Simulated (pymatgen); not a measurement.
# KCr₃O₈: X-ray and neutron lines compared

KCr₃O₈ (space group C2/m, No. 12); a = 8.570 Å, b = 5.470 Å, c = 7.650 Å and β = 95.0°. The two patterns below are simulations from the same structure, for X-rays of 0.6887 Å and neutrons of 1.494 Å (without magnetic scattering). The axis Q = 4π sin θ/λ doesn’t depend on the wavelength, so lines of the same planes stand at the same place.

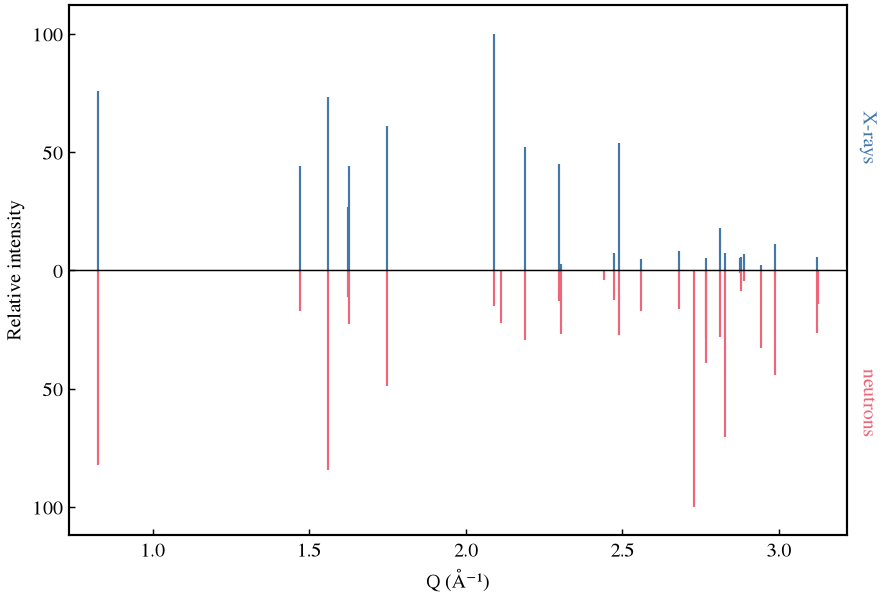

In the range that both cover, (112̄) (d = 3.006 Å) is the strongest line with X-rays and (220) (d = 2.303 Å) with neutrons. (022) goes from 7 % with X-rays to 70 % with neutrons. (112̄) goes from 100 % with X-rays to 15 % with neutrons. X-rays scatter from electrons, so Cr with 24 of them outweighs O with 8, and the atoms' scattering falls off towards high Q. Neutrons scatter from nuclei, without such a fall-off, and with scattering lengths that have nothing to do with the number of electrons: 3.6 fm for Cr, 3.7 fm for K and 5.8 fm for O. The X-ray pattern was computed with B factors of 0.6 to 0.7 Å², the neutron pattern with the atoms at rest. Both patterns are scaled to their strongest line in the range shown; lines under about 2 % are missing.

Run times and hardware (pymatgen, KCr3O8), all on 1 thread of AMD EPYC 9R14 (Zen 4), shared host:

| run | wall time |
| --- | --- |
| X-ray powder pattern | 3 s |
| neutron powder pattern | 2.7 s |
